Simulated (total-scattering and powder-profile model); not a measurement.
# PbBiIO₂: the same G(r) from short and from long data

PbBiIO₂ in the tetragonal space group I4mm; a = 4.073 Å and c = 13.883 Å (computed by DFT). G(r) was computed from the structure for X-rays, with the data cut at Q = 8 and 22 Å⁻¹.

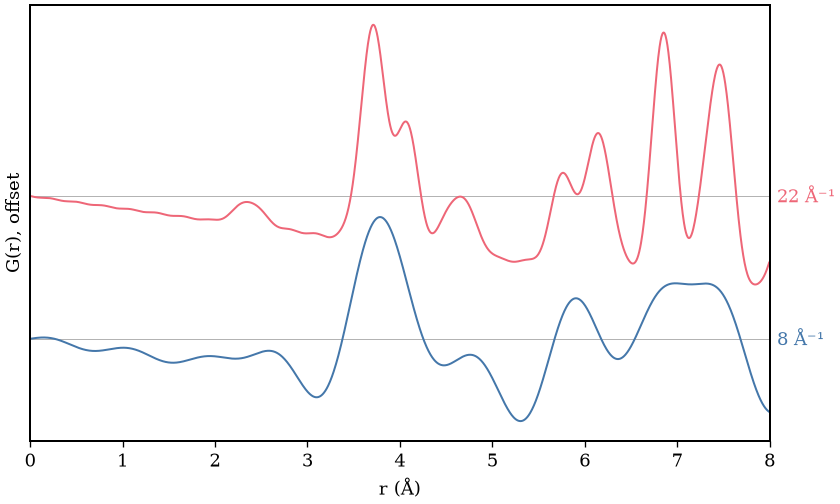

Two distances can be told apart only if they differ by about π/Q_max, which is 0.39 Å at 8 Å⁻¹ and 0.14 Å at 22 Å⁻¹. Thermal motion sets another limit: the pairs at the first distance alone give a peak about 0.32 Å wide, however far the data go. The cut also leaves ripples around every peak, with a period of about 2π/Q_max, 0.79 Å in the lowest curve. They are no distances, though they look like small peaks. The run says nothing on whether this crystal structure is the stable one.
